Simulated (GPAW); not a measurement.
## PbS (R3m): G0W0 on several meshes in GPAW

How does the mesh move the gap of PbS (R3m)?

Main program and level: GPAW 26.7.0; LDA and many-body steps on it, plane waves.

### 1. Starting point

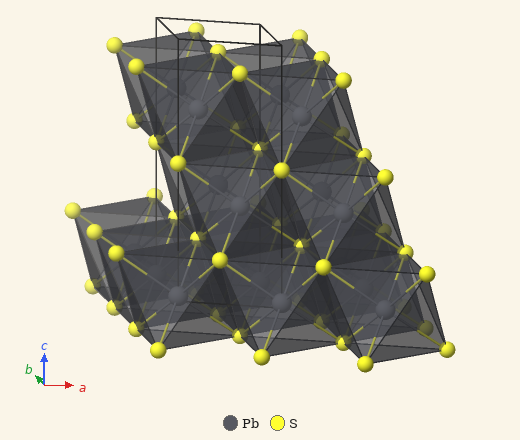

The starting structure, seen slightly off an axis (lead dark grey, sulfur yellow). 2×2×1 cells are drawn. This picture shows the conventional cell, with its axes. Some periodic images of atoms are drawn too.

Coordinates:

```cif
data_structure
_symmetry_space_group_name_H-M 'R3m:H'
_symmetry_Int_Tables_number 160
_cell_length_a 4.2253
_cell_length_b 4.2253
_cell_length_c 10.3557
_cell_angle_alpha 90.000
_cell_angle_beta 90.000
_cell_angle_gamma 120.000
_cell_volume 160.12
loop_
_atom_site_label
_atom_site_type_symbol
_atom_site_symmetry_multiplicity
_atom_site_Wyckoff_symbol
_atom_site_fract_x
_atom_site_fract_y
_atom_site_fract_z
_atom_site_occupancy
Pb1 Pb 3 a 0.00000 0.00000 0.01943 1
S1 S 3 a 0.33333 0.66667 0.19163 1
```

The cell and positions are those that the Materials Project relaxed with its own functionals (PBE, PBE+U or r2SCAN), kept fixed. This is not the form that PbS usually takes at ambient conditions. Spin-orbit coupling is left out unless a step names it.

### 2. Empty states on the mesh, 4×4×4 mesh, 189 bands

This step: GPAW 26.7.0; DFT, LDA, plane waves, PAW.

The sums over transitions need many empty states on a uniform mesh; this step solves for them.

Contents of run.py:

```python
import json
import numpy as np
from gpaw.mpi import world
from gpaw import GPAW

calc = GPAW('gs.gpw').fixed_density(kpts={'size': (4, 4, 4), 'gamma': True},
    parallel={'domain': 1, 'band': 1},
    txt='nscf.txt')
calc.diagonalize_full_hamiltonian(nbands=189)
calc.write('full.gpw', mode='all')
res = {}
kpts = calc.get_ibz_k_points()
res['kpts'] = kpts
res['eigenvalues'] = [calc.get_eigenvalues(kpt=k) for k in range(len(kpts))]
res['n_electrons'] = calc.get_number_of_electrons()

if world.rank == 0:
    with open('result.json', 'w') as f:
        json.dump(res, f, default=lambda x: x.tolist())
```

Run with:

```bash
$ mpirun -n 4 gpaw python run.py
```

Numbers of over 12 decimals in the logs are rounded to 6 here.

What it wrote:

```text
Diagonalizing LCAO Hamiltonian
Converting LCAO to pw mode
convergence criteria:
- Maximum integral of absolute [eigenst]ate change: 4e-08 eV^2 / valence electron
maximum number of iterations: 100

SCF iterations
|iter     |     time |      energy | eigst |  dens |
|iter:   1|  |             | +1.64 |       |
|iter:   2|  |             | +0.47 |       |
|iter:   3|  |             | -0.93 |       |
[...]
|iter:  10|  |             | -6.47 |       |
|iter:  11|  |             | -7.30 |       |
|iter:  12|  |             | -7.97c|       |
SCF steps: 12
  __  _  _
 | _ |_)|_||  |
 |__||  | ||/\| - 26.7.0

Input parameters:
  mode=PW(ecut=450.000000),
  convergence={'density': 1e-06, 'bands': -3},
  gpts=array([21, 21, 21]),
  kpts=MonkhorstPack(size=(4, 4, 4), gamma=True),
  maxiter=100,
  nbands=17,
  occupations=Occupations(name='fermi-dirac', width=0.001, fixmagmom=False),
  parallel={'domain': 1, 'band': 1},
  xc=XC(name='LDA')
Matrix size: 1164x1164
# Writing to full.gpw (mode='all')
  [... matrices ...]

timing:  # [seconds]
  Total: 8.853  # ━━━━━━━━━━━━━━━━━━━━━━━━━━━━━━━━━━━━━━━━━━━━━━━━━━━━━━━━━━━
```

Elapsed: 13 s, on 4 MPI ranks of Arm Neoverse V1, shared host; peak memory 1.2 GiB.

This step gave:

| Quantity | Value |
| --- | --- |
| gap | 0.2868 eV |
| k of the valence top | 0.5, 0, 0 |
| k of the conduction bottom | 0.5, 0, 0 |
| least direct gap | 0.2868 eV |
| k points computed | 13 |
| lowest point of the top converged band, above the valence top | 117.2729 eV |

On this mesh the gap is 0.287 eV.

### 3. 4×4×4

Now the one-shot GW correction: screening in the RPA, then the self-energy of the levels asked for.

This step: G0W0 on LDA, plane waves, PAW.

Contents of run.py:

```python
import json
import numpy as np
from gpaw.mpi import world
from gpaw.response.g0w0 import G0W0

gw = G0W0('full.gpw',
    filename='gw',
    kpts=[0, 6],
    bands=(8, 12),
    ecut=39,
    nbands=29,
    integrate_gamma='WS',
    ppa=True)
gw.calculate()
res = {mode: {k: v for k, v in r.items() if k != 'sigma_eskwn'}
       for mode, r in gw.all_results.items()}

if world.rank == 0:
    with open('result.json', 'w') as f:
        json.dump(res, f, default=lambda x: x.tolist())
```

Run with:

```bash
$ mpirun -n 4 gpaw python run.py
```

What it wrote:

```text
Using integrator: PointIntegrator
FrequencyGridDescriptor(from 0.000+0.000j to 0.000+27.211j eV, 2 points)
Nonperiodic BCs:  [False False False]
Using integrator: PointIntegrator
FrequencyGridDescriptor(from 0.000+0.000j to 0.000+27.211j eV, 2 points)
Nonperiodic BCs:  [False False False]
  ___  _ _ _
 |   || | | |
 | | || | | |
 |__ ||_____|
 |___|

BZ k-points: Symmetries present (total): 6

  [... matrices ...]
64 k-points: 4 x 4 x 4 Monkhorst-Pack grid + [1/8,1/8,1/8]
13 k-points in the irreducible part of the Brillouin zone
       k-points in crystal coordinates                weights
   0:     0.00000000    0.00000000    0.00000000          1/64
   1:     0.25000000    0.00000000   -0.25000000          6/64
   2:     0.25000000    0.00000000    0.00000000          6/64
   3:     0.25000000    0.25000000   -0.25000000          6/64
   4:     0.25000000    0.25000000    0.00000000          6/64
   5:     0.25000000    0.25000000    0.25000000          2/64
   6:     0.50000000    0.00000000    0.00000000          3/64
   7:     0.50000000    0.25000000   -0.25000000          6/64
   8:     0.50000000    0.25000000    0.00000000         12/64
   9:     0.50000000    0.25000000    0.25000000          6/64
          ...
  12:     0.50000000    0.50000000    0.50000000          1/64

Distributing spins, k-points and bands (1 x 2 x 4) over 4 processes
Number of blocks: 1

Quasi particle states:
k-points (IBZ indices): [0, 6]
Band range: (8, 12)
  [... matrices ...]
Computational parameters:
Plane wave cut-off: 39 eV
Number of bands: 29
Coulomb cutoff: None
Broadening: 0.1 eV

fxc modes: GW
Kernel: RPA
Using Godby-Needs plasmon-pole approximation:
  Fitting energy: i*E0, E0 = 1.000 Hartree
Summing all q:

Calculating screened Coulomb potential
No Coulomb truncation
FrequencyGridDescriptor(from 0.000+0.000j to 0.000+27.211j eV, 2 points)
Removing empty qpoint cache files...

Calculating chi0 body with:
    Ground state adapter containing:
    Number of spins: 1
    Number of kpoints: 64
    Number of irreducible kpoints: 13
    Number of completely occupied states: 10
    Number of partially occupied states: 10
    Occupied states memory: 1.413116 M / cpu

    Linear response parametrization:
    q_c: [0.0, 0.0, 0.0]
    Number of frequency points: 2
    Planewave cutoff: 39.0
    Number of bands: 29
    Number of planewaves: 27
    Broadening (eta): 1e-06
    comm.size: 4
    kncomm.size: 4
    blockcomm.size: 1

    Memory estimate of potentially large arrays:
        chi0_wGG: 0.022247 M / cpu
Integrating chi0 body.

Symmetries of q_c:
    Direct symmetries (Uq -> q): 6
    Indirect symmetries (TUq -> q): 6
In total 12 allowed symmetries.

  [... matrices ...]
13 groups of equivalent kpoints. 79.6875% reduction.

Integral kind: response function
Integrating chi0 head and wings.

Symmetries of q_c:
    Direct symmetries (Uq -> q): 6
    Indirect symmetries (TUq -> q): 6
In total 12 allowed symmetries.

  [... matrices ...]
13 groups of equivalent kpoints. 79.6875% reduction.

Integral kind: response function wings

Calculating chi0 body with:
    Ground state adapter containing:
    Number of spins: 1
    Number of kpoints: 64
    Number of irreducible kpoints: 13
    Number of completely occupied states: 10
    Number of partially occupied states: 10
    Occupied states memory: 1.413116 M / cpu

[... the further q-points ...]

Results:
f:      Occupation numbers
eps:     KS-eigenvalues [eV]
vxc:     KS vxc [eV]
exx:     Exact exchange [eV]
sigma:   Self-energies [eV]
dsigma:  Self-energy derivatives
Z:       Renormalization factors
qp:      QP-energies [eV]

k-point 0 (0): (0.000, 0.000, 0.000)                GW
band       f     eps     vxc     exx   sigma  dsigma       Z      qp
                                                                   GW
   8   1.000   3.565 -14.608 -17.271   3.173  -0.324   0.755   3.949
   9   1.000   3.569 -14.601 -17.259   3.170  -0.324   0.755   3.956
  10   0.000  10.556 -14.145  -8.660  -3.741  -0.279   0.782  11.920
  11   0.000  10.581 -14.181  -8.678  -3.753  -0.283   0.780  11.946

k-point 1 (6): (0.500, 0.000, 0.000)                GW
band       f     eps     vxc     exx   sigma  dsigma       Z      qp
                                                                   GW
   8   1.000   3.953 -15.222 -17.704   2.962  -0.318   0.759   4.318
   9   1.000   5.594 -16.451 -17.206   1.814  -0.277   0.783   6.424
  10   0.000   5.881 -11.787  -8.198  -2.662  -0.242   0.805   6.627
  11   0.000   7.481 -12.421  -8.333  -2.777  -0.240   0.807   8.538
```

Elapsed: 12 s, on 4 MPI ranks; peak memory 1.3 GiB.

This step gave:

```yaml
g0w0_gap_on_the_points_computed: 0.2034 eV
least_direct_g0w0_gap_on_the_computed_points: 0.2034 eV
z_at_the_valence_top: 0.7832
z_at_the_conduction_bottom: 0.8049
starting_gap_on_the_mesh: 0.2868 eV
k_of_the_valence_top: 0.5, 0, 0
k_of_the_conduction_bottom: 0.5, 0, 0
```

The gap on the mesh goes from 0.29 eV to 0.20 eV, a correction of −0.08 eV.

### 4. Empty states on the mesh, 6×6×6 mesh, 39 bands

This step: DFT, LDA, plane waves, PAW.

Contents of run.py:

```python
import json
import numpy as np
from gpaw.mpi import world
from gpaw import GPAW

calc = GPAW('gs.gpw').fixed_density(kpts={'size': (6, 6, 6), 'gamma': True},
    nbands=45,
    convergence={'bands': 39},
    txt='nscf.txt')
calc.write('full.gpw', mode='all')
res = {}
kpts = calc.get_ibz_k_points()
res['kpts'] = kpts
res['eigenvalues'] = [calc.get_eigenvalues(kpt=k) for k in range(len(kpts))]
res['n_electrons'] = calc.get_number_of_electrons()

if world.rank == 0:
    with open('result.json', 'w') as f:
        json.dump(res, f, default=lambda x: x.tolist())
```

Run with:

```bash
$ mpirun -n 4 gpaw python run.py
```

What it wrote:

```text
Diagonalizing LCAO Hamiltonian
Converting LCAO to pw mode
convergence criteria:
- Maximum integral of absolute [eigenst]ate change: 4e-08 eV^2 / valence electron
maximum number of iterations: 100

SCF iterations
|iter     |     time |      energy | eigst |  dens |
|iter:   1|  |             | +3.63 |       |
|iter:   2|  |             | +2.28 |       |
|iter:   3|  |             | +1.37 |       |
[...]
|iter:  17|  |             | -6.99 |       |
|iter:  18|  |             | -7.39 |       |
|iter:  19|  |             | -7.68c|       |
SCF steps: 19
  __  _  _
 | _ |_)|_||  |
 |__||  | ||/\| - 26.7.0

Input parameters:
  mode=PW(ecut=450.000000),
  convergence={'bands': 39},
  gpts=array([21, 21, 21]),
  kpts=MonkhorstPack(size=(6, 6, 6), gamma=True),
  maxiter=100,
  nbands=45,
  occupations=Occupations(name='fermi-dirac', width=0.001, fixmagmom=False),
  parallel={},
  xc=XC(name='LDA')
# Writing to full.gpw (mode='all')
  [... matrices ...]

timing:  # [seconds]
  Total: 0.067  # ━━━━━━━━━━━━━━━━━━━━━━━━━━━━━━━━━━━━━━━━━━━━━━━━━━━━━━━━━━━
```

It took 18 s on 4 MPI ranks; peak memory 0.76 GiB; 71 s of CPU time.

Numbers from this step:

```yaml
gap: 0.2868 eV
k_of_the_valence_top: 0.5, 0, 0
k_of_the_conduction_bottom: 0.5, 0, 0
least_direct_gap: 0.2868 eV
k_points_computed: 32
lowest_point_of_the_top_converged_band_above_the_valence_top: 31.02 eV
```

On this mesh the gap is 0.287 eV.

### 5. 6×6×6

This step: G0W0 on LDA, plane waves, PAW.

Contents of run.py:

```python
import json
import numpy as np
from gpaw.mpi import world
from gpaw.response.g0w0 import G0W0

gw = G0W0('full.gpw',
    filename='gw',
    kpts=[0, 19],
    bands=(8, 12),
    ecut=39,
    nbands=29,
    integrate_gamma='WS',
    ppa=True)
gw.calculate()
res = {mode: {k: v for k, v in r.items() if k != 'sigma_eskwn'}
       for mode, r in gw.all_results.items()}

if world.rank == 0:
    with open('result.json', 'w') as f:
        json.dump(res, f, default=lambda x: x.tolist())
```

Run with:

```bash
$ mpirun -n 4 gpaw python run.py
```

What it wrote:

```text
Using integrator: PointIntegrator
FrequencyGridDescriptor(from 0.000+0.000j to 0.000+27.211j eV, 2 points)
Nonperiodic BCs:  [False False False]
Using integrator: PointIntegrator
FrequencyGridDescriptor(from 0.000+0.000j to 0.000+27.211j eV, 2 points)
Nonperiodic BCs:  [False False False]
  ___  _ _ _
 |   || | | |
 | | || | | |
 |__ ||_____|
 |___|

BZ k-points: Symmetries present (total): 6

  [... matrices ...]
216 k-points: 6 x 6 x 6 Monkhorst-Pack grid + [1/12,1/12,1/12]
32 k-points in the irreducible part of the Brillouin zone
       k-points in crystal coordinates                weights
   0:     0.00000000    0.00000000    0.00000000          1/216
   1:     0.16666667    0.00000000   -0.16666667          6/216
   2:     0.16666667    0.00000000    0.00000000          6/216
[...]
9:     0.33333333    0.00000000    0.00000000          6/216
          ...
  31:     0.50000000    0.50000000    0.50000000          1/216

Distributing spins, k-points and bands (1 x 2 x 4) over 4 processes
Number of blocks: 1

Quasi particle states:
k-points (IBZ indices): [0, 19]
Band range: (8, 12)
  [... matrices ...]
Computational parameters:
Plane wave cut-off: 39 eV
Number of bands: 29
Coulomb cutoff: None
Broadening: 0.1 eV

fxc modes: GW
Kernel: RPA
Using Godby-Needs plasmon-pole approximation:
  Fitting energy: i*E0, E0 = 1.000 Hartree
Summing all q:

Calculating screened Coulomb potential
No Coulomb truncation
FrequencyGridDescriptor(from 0.000+0.000j to 0.000+27.211j eV, 2 points)
Removing empty qpoint cache files...

Calculating chi0 body with:
    Ground state adapter containing:
    Number of spins: 1
    Number of kpoints: 216
    Number of irreducible kpoints: 32
    Number of completely occupied states: 10
[...]
q_c: [1.3877787807814457e-17, 1.3877787807814457e-17, 1.3877787807814457e-17]
    Number of frequency points: 2
    Planewave cutoff: 39.0
    Number of bands: 29
    Number of planewaves: 27
    Broadening (eta): 1e-06
    comm.size: 4
    kncomm.size: 4
    blockcomm.size: 1

    Memory estimate of potentially large arrays:
        chi0_wGG: 0.022247 M / cpu
Integrating chi0 body.

Symmetries of q_c:
    Direct symmetries (Uq -> q): 6
    Indirect symmetries (TUq -> q): 6
In total 12 allowed symmetries.

  [... matrices ...]
32 groups of equivalent kpoints. 85.185185% reduction.

Integral kind: response function
Integrating chi0 head and wings.

Symmetries of q_c:
    Direct symmetries (Uq -> q): 6
    Indirect symmetries (TUq -> q): 6
In total 12 allowed symmetries.

  [... matrices ...]
32 groups of equivalent kpoints. 85.185185% reduction.

Integral kind: response function wings

Calculating chi0 body with:
    Ground state adapter containing:
    Number of spins: 1
    Number of kpoints: 216
    Number of irreducible kpoints: 32
    Number of completely occupied states: 10
    Number of partially occupied states: 10
[... the further q-points ...]

Results:
f:      Occupation numbers
eps:     KS-eigenvalues [eV]
vxc:     KS vxc [eV]
exx:     Exact exchange [eV]
sigma:   Self-energies [eV]
dsigma:  Self-energy derivatives
Z:       Renormalization factors
qp:      QP-energies [eV]

k-point 0 (0): (0.000, 0.000, 0.000)                GW
band       f     eps     vxc     exx   sigma  dsigma       Z      qp
                                                                   GW
   8   1.000   3.565 -14.608 -17.287   3.153  -0.322   0.756   3.924
   9   1.000   3.569 -14.601 -17.279   3.154  -0.323   0.756   3.928
  10   0.000  10.556 -14.145  -8.653  -3.709  -0.272   0.786  11.957
[...]
k-point 1 (19): (0.500, 0.000, 0.000)                GW
band       f     eps     vxc     exx   sigma  dsigma       Z      qp
                                                                   GW
[...]
10   0.000   5.881 -11.787  -8.319  -2.511  -0.239   0.807   6.653
  11   0.000   7.481 -12.421  -8.408  -2.669  -0.236   0.809   8.568
```

Run time: 62 s. Hardware: 4 MPI ranks; peak memory 1.5 GiB; 4.1 min of CPU time.

Numbers from this step:

```
G0W0 gap on the points computed              : 0.2363 eV
least direct G0W0 gap on the computed points : 0.2363 eV
Z at the valence top                         : 0.7856
Z at the conduction bottom                   : 0.8074
starting gap on the mesh                     : 0.2868 eV
k of the valence top                         : 0.5, 0, 0
k of the conduction bottom                   : 0.5, 0, 0
```

Against G0W0 in GPAW (4×4×4 mesh, 29 bands, screening to 39 eV, Godby-Needs plasmon pole), the gap moves by +0.033 eV.

### 6. Side by side

Times are wall times on 4 MPI ranks of Arm Neoverse V1, shared host, good to a factor of about two.

```csv
run,mesh,bands,screening cutoff (eV),DFT gap (eV),gap on the mesh (eV),direct (eV),time
4×4×4,4×4×4,29,39,0.287,0.203,0.203,12 s
6×6×6,6×6×6,29,39,0.287,0.236,0.236,62 s
```

### 7. Results

```json
{
 "4×4×4": "0.203 eV",
 "6×6×6": "0.236 eV",
 "known limits": "not at the basis limit; model gap, bands may invert with spin-orbit coupling; no spin-orbit coupling; coarse k mesh"
}
```

**Reading.** 6×6×6: +0.033 eV against 4×4×4. Bands and cutoff are finite, so the gap is not at the basis limit. The miss can reach some tenths of an eV and take either sign; the mesh is an error of its own. These stock PAW sets were not made for GW. In the G0W0 runs levels were corrected at 2 k points alone, so a gap called «on the mesh» is the least over those, and an edge elsewhere would be missed. The 4×4×4 mesh is coarse for this cell, which bears on the long-range parts of exchange and screening. Mesh or cutoff lie under what a gap needs, so these runs test behaviour and cost; their gaps are not to be quoted. Where an edge is built on 6p states of lead, bismuth or thallium, scalar-relativistic gaps usually stand too wide, by a few tenths to over one eV. With atoms this heavy and so narrow a gap, spin-orbit coupling can invert the bands. These scalar-relativistic gaps are then model values, not to be set against experiment, and a spin-orbit change taken from DFT can't simply be added.

[Paths, hosts, dates, memory and timing lines, banners, echoed tables and standing remarks are left out of the program output.]

[Logs are printed without paths, hosts, clocks, repeated set-up lines and the standing remarks that a program may print on its own settings, such as how far it seeks lower states.]

[Runs of the session that timed out or met a known fault of the program may be left out.]

[Hosts, paths, dates, database ids (printed as entryN), source tags and the programs' standing remarks are cut or masked in the printed files.]
